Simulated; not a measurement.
# Electronic density of states of 1T-SnS₂ monolayer compressed by 3 %

1T-SnS₂ monolayer compressed by 3 %, a = 3.530 Å in the plane. Calculated with the PBEsol functional (a plane-wave cutoff of 420 eV and 12 × 12 × 1 k-points). The curves are smoothed (Gaussian, σ = 0.2 eV). Zero is the top of the valence band.

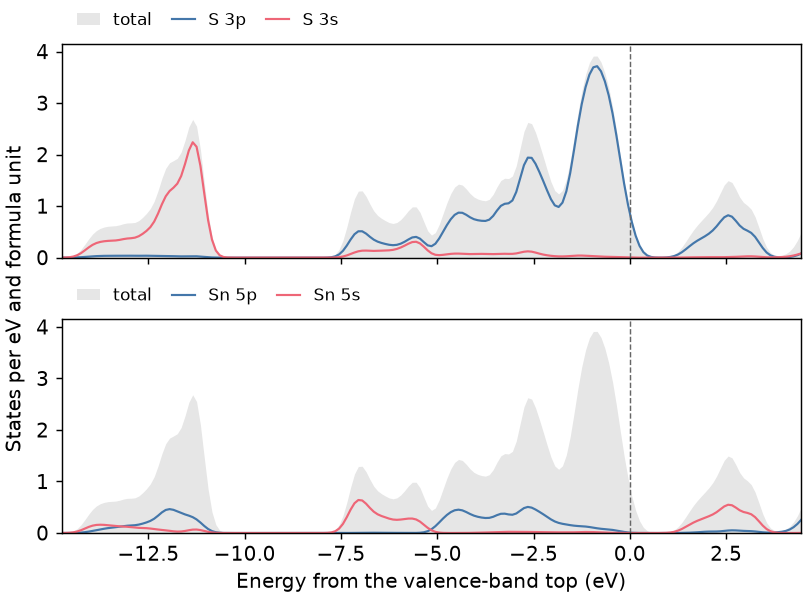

The uppermost 1 eV of the filled states is almost purely S 3p (96 %). A gap of 1.4 eV follows; the lowest empty states (up to 1.5 eV above the edge) are a mix of S 3p (54 %) and Sn 5s (37 %). The tallest filled peak in the plot stands near −0.8 eV and is nearly all S 3p (95 %). The filled states in the plot form two groups, 3.7 eV from each other: 12 electrons per formula unit between −7.3 and 0.0 eV (S 3p leads) and 4 electrons per formula unit between −14.1 and −11.0 eV (S 3s leads).

PBEsol as a rule gives too small a gap. The run has no spin–orbit coupling, which matters for Sn.

Measured cost: 2.5 s on 4 threads of Intel Xeon Platinum 8375C at 2.90GHz (Ice Lake), shared host (SCF, states at listed k-points and DOS, PBEsol, SnS2, 3 atoms, k-mesh 12×12×1, cutoff 420 eV).
